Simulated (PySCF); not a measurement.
# GeO (SMILES [O]=[Ge]): SVWN5/STO-3G

Aim: the vertical ionisation energy of GeO at SVWN5/STO-3G, from 2 runs. The job is set up through a Python script.

The results are computed with PySCF 2.14.0.

### 1 Starting point

The species is GeO (2 atoms), meant as a singlet with charge 0. SMILES: `[O]=[Ge]`. Geometry: relaxed at PBE0-D4/def2-TZVP.

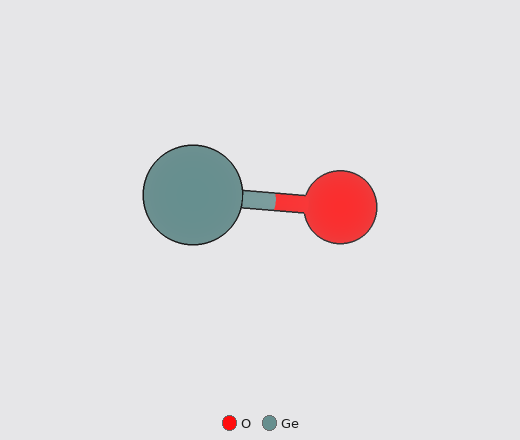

Viewed from a chosen angle; oxygen red, germanium teal.

### 2 A single-point energy at SVWN5/STO-3G

Input file input.xyz:

```xyz
2
GeO
O      0.000000     0.000000    -0.023040
Ge     0.000000     0.000000     1.599530
```

Input file input.py:

```python
from pyscf import gto, dft

system = gto.M(
    atom='input.xyz',
    max_memory=1860,
    charge=0,
    basis='sto-3g',
    spin=0,
    verbose=3,
)

myscf = dft.RKS(system, xc='svwn')
myscf.grids.level = 5
myscf.conv_tol = 1e-10
myscf.kernel()
if not myscf.converged:
    myscf = myscf.newton().run(myscf.mo_coeff, myscf.mo_occ)

energy = myscf.e_tot
print('E(%s) = %.9f' % ('SVWN5', energy))
```

Launch:

```console
$ OMP_NUM_THREADS=1 python input.py
```

The program printed:

```text
converged SCF energy = -2123.32057613044
E(SVWN5) = -2123.320576130
```

It took 1.7 s on 1 thread of Arm Neoverse V1, shared host; peak memory 0.14 GiB.

### 3 The doublet cation, same level

Input file run.py:

```python
from pyscf import gto, dft

mol = gto.Mole()
mol.atom = [
    ('O', (-0.000000, -0.000000, -0.023040)),
    ('Ge', (0.000000, 0.000000, 1.599530)),
]
mol.basis = 'sto-3g'
mol.spin = 1
mol.charge = 1
mol.verbose = 4
mol.max_memory = 1860
mol.build()

myscf = dft.UKS(mol, xc='svwn')
myscf.grids.level = 5
myscf.conv_tol = 1e-10
myscf.kernel()
if not myscf.converged:
    myscf = myscf.newton().run(myscf.mo_coeff, myscf.mo_occ)

etot = myscf.e_tot
print('E(%s) = %.9f' % ('SVWN5', etot))
```

Launch:

```console
$ OMP_NUM_THREADS=1 python run.py
```

The program printed:

```text
PySCF version 2.14.0

[INPUT] num. atoms = 2
[INPUT] num. electrons = 39
[INPUT] charge = 1
[INPUT] spin (= nelec alpha-beta = 2S) = 1
[INPUT] symmetry False subgroup None
[INPUT] Mole.unit = angstrom
[INPUT] Symbol           X                Y                Z      unit          X                Y                Z       unit  Magmom
[INPUT]  1 O      0.000000000000   0.000000000000  -0.023040000000 AA    0.000000000000   0.000000000000  -0.043539289910 Bohr   0.0
[INPUT]  2 Ge     0.000000000000   0.000000000000   1.599530000000 AA    0.000000000000   0.000000000000   3.022673628026 Bohr   0.0

nuclear repulsion = 83.4906142696586
number of shells = 11
number of NR pGTOs = 69
number of NR cGTOs = 23
basis = sto-3g
ecp = {}

******** <class 'pyscf.dft.uks.UKS'> ********
method = UKS
initial guess = minao
damping factor = 0
level_shift factor = 0
DIIS = <class 'pyscf.scf.diis.CDIIS'>
diis_start_cycle = 1
diis_space = 8
diis_damp = 0
SCF conv_tol = 1e-10
SCF conv_tol_grad = None
SCF max_cycles = 50
direct_scf = True
direct_scf_tol = 1e-13
number electrons alpha = 20  beta = 19
XC library pyscf.dft.libxc version 7.0.0
    S. Lehtola, C. Steigemann, M. J.T. Oliveira, and M. A.L. Marques.,  SoftwareX 7, 1–5 (2018)
XC functionals = svwn
    P. A. M. Dirac.,  Math. Proc. Cambridge Philos. Soc. 26, 376 (1930)
    F. Bloch.,  Z. Phys. 57, 545 (1929)
    S. H. Vosko, L. Wilk, and M. Nusair.,  Can. J. Phys. 58, 1200 (1980)
radial grids:
    Treutler-Ahlrichs [JCP 102, 346 (1995); DOI:10.1063/1.469408] (M4) radial grids

becke partition: Becke, JCP 88, 2547 (1988); DOI:10.1063/1.454033
pruning grids: <function nwchem_prune>
grids dens level: 5
symmetrized grids: False
atomic radii adjust function: <function treutler_atomic_radii_adjust>
small_rho_cutoff = 0
Set gradient conv threshold to 1e-05
tot grids = 87720
init E= -2121.1196593415
[... the frontier-level lines of each cycle are left out ...]

cycle= 1 E= -2122.94351247383  delta_E= -1.82  |g|= 0.311  |ddm|= 1.55
cycle= 2 E= -2120.56135528331  delta_E= 2.38  |g|= 1.92  |ddm|= 2.21
cycle= 3 E= -2122.80822931055  delta_E= -2.25  |g|= 0.501  |ddm|= 1.91
cycle= 4 E= -2123.02977571772  delta_E= -0.222  |g|= 0.0506  |ddm|= 0.966
cycle= 5 E= -2123.03208425718  delta_E= -0.00231  |g|= 0.0133  |ddm|= 0.136
cycle= 6 E= -2123.03228477187  delta_E= -0.000201  |g|= 0.00329  |ddm|= 0.0329
cycle= 7 E= -2123.03229193266  delta_E= -7.16e-06  |g|= 0.00181  |ddm|= 0.00548
cycle= 8 E= -2123.03229434149  delta_E= -2.41e-06  |g|= 0.000294  |ddm|= 0.00427
cycle= 9 E= -2123.03229439673  delta_E= -5.52e-08  |g|= 7.98e-05  |ddm|= 0.000383
cycle= 10 E= -2123.03229440048  delta_E= -3.76e-09  |g|= 4.29e-06  |ddm|= 8.88e-05
cycle= 11 E= -2123.03229440053  delta_E= -4.64e-11  |g|= 9.39e-07  |ddm|= 2.54e-05
Extra cycle  E= -2123.03229440051  delta_E= 2.32e-11  |g|= 6.39e-06  |ddm|= 7.29e-06
converged SCF energy = -2123.03229440051  <S^2> = 0.75167141  2S+1 = 2.0016707
E(SVWN5) = -2123.032294401
```

Run time: 2 s. Hardware: 1 thread of Arm Neoverse V1, shared host; peak memory 0.14 GiB.

### 4 Results

Level: SVWN5/STO-3G.

| quantity | value |
| --- | --- |
| singlet GeO: total energy | -2123.32058 Eh |
| singlet GeO: dipole moment | 0.44 D |
| singlet GeO: HOMO energy | -1.41 eV |
| singlet GeO: LUMO energy | 0.85 eV |
| singlet GeO: HOMO–LUMO gap | 2.25 eV |
| doublet cation: total energy | -2123.03229 Eh |
| doublet cation: HOMO energy (highest over α and β) | -14.13 eV |
| doublet cation: LUMO energy (lowest over α and β) | -13.23 eV |
| doublet cation: ⟨S²⟩ | 0.752 |
| vertical ionisation energy (to the doublet cation) | 7.845 eV |

What this shows: Removing an electron at fixed nuclei costs 7.84 eV (757 kJ/mol). −ε(HOMO) before ionisation, 1.41 eV, is 6.44 eV below this ionisation energy. In a minimal basis such a difference can be off by several eV, whatever the method.
